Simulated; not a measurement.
# Run report: F, single-point calculation

System: F (molecule in a box, 2 atoms in the cell).
Method: DFT PBE+D3(BJ), scalar-relativistic, plane waves, PAW, no spin polarisation.

The structure derives from an entry of the Crystallography Open Database. It belongs to a series of runs on one base structure; here: the molecular layer at its places in the relaxed adsorbed structure. Figures and captions count atoms from 1; the log counts them from 0 in places.

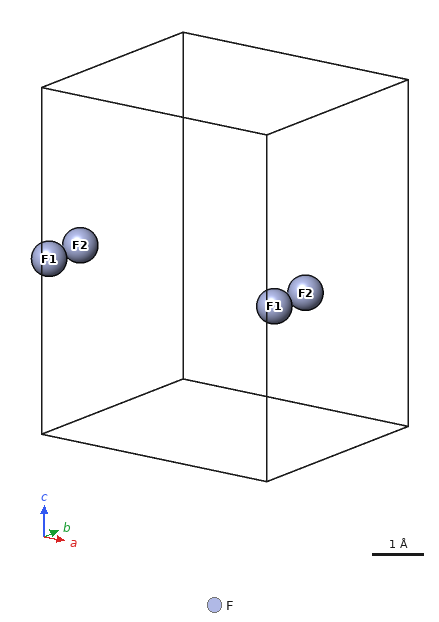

**Figure 1.** The structure as given in the input (ball-and-stick view of the cell of the calculation, with the vacuum cut short, seen slightly off an axis; atoms are numbered from 1 in the order of the input).

## Input
```yaml
crystal:
  lattice:
    - [7.3951485247, 0.0, 0.0]
    - [-3.6975742623, 6.4043864871, 0.0]
    - [0.0, 0.0, 18.2821100066]
  atoms:
    - { symbol: F, position: [0.0017803885, 0.0505890134, 0.5889388164] }
    - { symbol: F, position: [0.001101497, 0.2717626541, 0.5902853046] }
basis:
  ecutwfc: 420
kpoints:
  mp_grid: { grid: [3, 3, 1] }
hamiltonian:
  xc: pbe
  dispersion: d3bj
scf:
  occupations: { method: gaussian, width: 0.05 }
output:
  forces: true
  eigenvalues: true
  write_density: true
  volumetric_format: npy
efield:
  axis: 3
  dipole_correction: true
  ramp_width: 0.04
```

Machine: 2 threads of Arm Neoverse V1, 24 GiB of memory available, shared host.

Run as:
```bash
dft run input.yaml --threads 2 --pin off --max-ram 6144MiB --backend cpu --events-out ev --progress --plain --runs-dir out
```

## Log
```
Engine: dft, aarch64-unknown-linux-gnu
Pseudopotentials: kind: paw
Pseudopotential: F, paw, valence charge 7, recommended cutoff 420 eV (normal), F.paw
Functional definition: PBE
  parameter kappa = 0.804
  parameter beta = 0.06672455060314922
  exchange = pbe_x(kappa = kappa, mu = beta*pi^2/3)
  correlation = pbe_c(beta = beta)
Crystal: 2 atoms, lattice volume = 865.866 Å³
Basis set: ecut = 420 eV, 16957 PW (Γ), exchange–correlation on 100×100×250 points (8 copies of the dense FFT grid, shifted against one another)
Bands: 11, of which v1, the nominal top of the filled ones, is band 7 counted from 1 (6 counted from 0)
Symmetry: 1 space group operations
k-points: 5 of 9 (time reversal used)
Non-local potential: F, projectors of the file, l = 0: 2, l = 1: 2, l = 2: 1
PAW form: soft (Blöchl's): semilocal exchange-correlation on the pseudo side does not see the compensation charge
PAW one-centre angular grid: F, 110 points (default); XC on 64 Gauss nodes
Initial density: superposition of atomic densities (neutral atoms: chi_scale 0, normalization atom), corrected by the library's trained network
Initial wavefunctions: pseudopotential atomic-orbital guess
Functional: x = pbe(κ = 0.804, μ = 0.2195149727645171), c = pbe(β = 0.06672455060314922)
SCF iter   1: F=—  HF=-1610.623798 eV  |F-HF|=—  |Δ(HF+E_count)|=         —  Δρ=6.66e-4  dr2=5.90e-4  ethr=1.77e-3  p=-0.000 e·Å  D=-1.16e-6 V/Å  ΔV_dip=0.00 eV  dr2_dipole=4.16e-12  V_vac-E_F(+/−)=9.42/9.42 eV  ⟨swp⟩=5.6  Hψ=353  notcnv=0
efield: sawtooth ramp at fractional position 0.0696 (placed from the atoms, in the widest stretch of the axis that holds none; the zero of the levels goes with the place), width 0.0400; the density the first Hamiltonian is built on has a dipole p = -0.000 e·Å; the dipole correction subtracts the counter field D = -1.16e-6 V/Å, which shifts the + side's vacuum level by +0.00 eV against the − side's; the planar-averaged density in the ramp window peaks in size at 1.5e-6 e/Å³
preconditioner: auto → Resta (q_TF=auto, 1.372 Å⁻¹)  ε∞=1.2  [insulator: Δε(μ)=1.578 eV  Ē_g=9.854 eV  σ=0.050 eV  W_gap=1.00  n_scr=36 (ndim 8)  ℏωp=4.0 eV  f_vac=0.926  D(μ)=0.00/eV (n_scr^D=0)  ε∞_Penn≈1.2  vacuum switching on, ρ_ref=7.0e-3 e/Å³]
SCF iter   2: F=—  HF=-1610.624539 eV  |F-HF|=—  |Δ(HF+E_count)|=   7.41e-4  Δρ=3.16e-4  dr2=1.17e-4  ethr=4.22e-6  p=-0.000 e·Å  D=-5.33e-7 V/Å  ΔV_dip=0.00 eV  dr2_dipole=8.46e-12  V_vac-E_F(+/−)=9.43/9.43 eV  ⟨swp⟩=2.0  Hψ=150  notcnv=0
SCF iter   3: F=—  HF=-1610.625171 eV  |F-HF|=—  |Δ(HF+E_count)|=   6.31e-4  Δρ=3.81e-5  dr2=4.78e-6  ethr=8.33e-7  p=-0.000 e·Å  D=-2.85e-6 V/Å  ΔV_dip=0.00 eV  dr2_dipole=6.69e-12  V_vac-E_F(+/−)=9.43/9.43 eV  ⟨swp⟩=2.6  Hψ=101  notcnv=0
SCF iter   4: F=—  HF=-1610.625110 eV  |F-HF|=—  |Δ(HF+E_count)|=   6.06e-5  Δρ=2.01e-5  dr2=2.40e-6  ethr=3.41e-8  p=-0.000 e·Å  D=-2.07e-6 V/Å  ΔV_dip=0.00 eV  dr2_dipole=1.42e-12  V_vac-E_F(+/−)=9.43/9.43 eV  ⟨swp⟩=2.0  Hψ=80  notcnv=0
SCF iter   5: F=—  HF=-1610.625110 eV  |F-HF|=—  |Δ(HF+E_count)|=   2.72e-8  Δρ=1.10e-5  dr2=6.75e-7  ethr=1.71e-8  p=-0.000 e·Å  D=-2.26e-6 V/Å  ΔV_dip=0.00 eV  dr2_dipole=6.27e-12  V_vac-E_F(+/−)=9.43/9.43 eV  ⟨swp⟩=2.0  Hψ=84  notcnv=0
SCF iter   6: F=-1610.625110 eV  HF=-1610.625110 eV  |F-HF|=9.01e-8  |Δ(HF+E_count)|=   3.13e-7  Δρ=3.04e-6  dr2=4.67e-8  ethr=7.14e-10  p=-0.000 e·Å  D=-1.81e-6 V/Å  ΔV_dip=0.00 eV  dr2_dipole=6.75e-13  V_vac-E_F(+/−)=9.43/9.43 eV  ⟨swp⟩=5.8  Hψ=280  notcnv=0
SCF 1 converged in 6 iterations: F = -1610.625110 eV  dr2 = 4.67e-8
  greatest PAW one-centre occupation: 0.940 electrons in one spin orbital (limit 2), on the F atom at site 1 (counted from 0), in its partial waves of l = 0
SCF converged after 6 iterations
Free energy (F): -1610.625110 eV
Harris-Foulkes:  -1610.625110 eV  (|F-HF|=9.01e-8)
Internal energy: -1610.625110 eV  (E = F + TS)
E sigma→0 (E₀):  -1610.625110 eV
Fermi energy:    -9.211310 eV
Dipole field:    D = -0.000001 V/Å  (p = -0.000006 e·Å, saw-weighted, corrected)
Work function:   Φ+ = 9.4276 eV   Φ− = 9.4277 eV
Levels:          The Fermi level and band energies are counted from a zero that moves with the ramp; work functions are not
--- Per-component energies (eV) ---
  E_band       = -237.085582
  E_kinetic    = 398.579029
  E_local      = -3171.179601  (includes V_loc(G=0)·N_el)
  E_nonlocal   = 146.522587
  E_hartree    = 1357.285521
  E_xc         = -154.870627
  E_vxc        = -198.214253  (∫ρ·V_xc dr)
  E_paw        = -397.224451  (= ΣΔE_a)
  E_vpaw       = -127.370390  (= ΣTr[D̂ρ^β])
  E_aug_tail   = 0.004037  (compensation charges beyond the density's cutoff)
  E_efield     = 0.000000  (sawtooth field / dipole correction)
  E_vefield    = 0.000000  (∫n·V_field dr)
  E_ewald      = 210.263686
  E_disp       = -0.005290  (pairwise vdW)
  E_smearing   = -0.000000  (= −TS)
  E_closure    = 0.000000  (closes the sum)
  Σ components = -1610.625110   (vs F -1610.625110, Δ=0.00e0)
--- Forces (eV/Å), atoms counted from 1 ---
  atom   1  F     -2.00049149     3.44383632     0.05979482
  atom   2  F      2.00044605    -3.44375772    -0.05979767
  max |Σ_I F_I| component: 7.86e-5 eV/Å
--- Band table (eV; the first three rows and the last of 5) ---
  k-point 0: bands = ["-31.8290", "-28.6994", "-14.3479", "-11.8415", "-11.8413", "-9.9923", "-9.9918", "-8.4282", "-0.4765", "0.3986", "0.4001"]
  k-point 1: bands = ["-31.8290", "-28.6994", "-14.3471", "-11.8414", "-11.8413", "-9.9922", "-9.9920", "-8.4322", "-0.0628", "0.8002", "0.8084"]
  k-point 2: bands = ["-31.8290", "-28.6994", "-14.3478", "-11.8418", "-11.8414", "-9.9919", "-9.9918", "-8.4284", "-0.0623", "0.7964", "0.8085"]
  k-point 4: bands = ["-31.8290", "-28.6994", "-14.3471", "-11.8414", "-11.8413", "-9.9922", "-9.9920", "-8.4322", "-0.0628", "0.8002", "0.8084"]
```

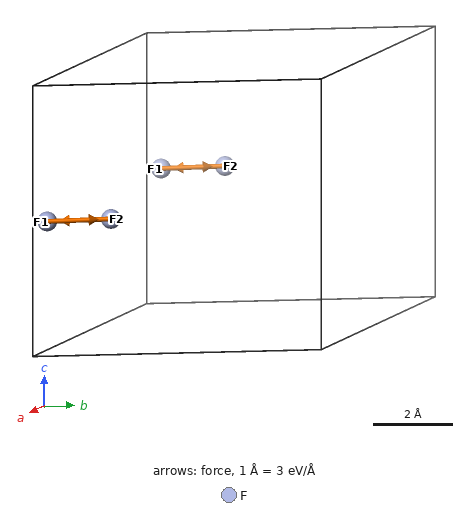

**Figure 2.** Forces on the atoms as orange arrows (ball-and-stick view of the cell of the calculation, with the vacuum cut short, seen slightly off an axis; atoms are numbered from 1 in the order of the input). The largest act on F1, F2 (3.98 eV/Å). The geometry is not a stationary point of this energy.

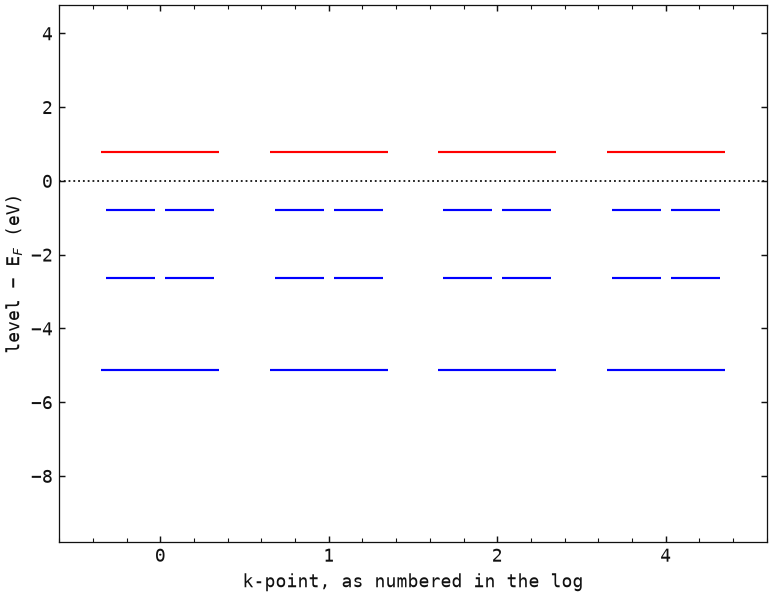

**Figure 3.** Kohn–Sham levels near the Fermi level (dotted) at the few k-points that the log prints; levels within 0.02 eV of each other stand side by side. Among these points the highest filled and lowest empty levels are 1.56 eV apart, which is the gap on the mesh.

## Summary

| quantity | value |
| --- | --- |
| outcome | converged |
| electrons treated | 14 |
| free energy | −1610.6251 eV |
| Fermi energy | −9.211 eV |
| gap on the k-point mesh | 1.56 eV |
| largest force (length of the vector) | 3.983 eV/Å |
| wall time | 3.6 s (CPU time 7 s) |
| peak memory | 0.64 GiB |
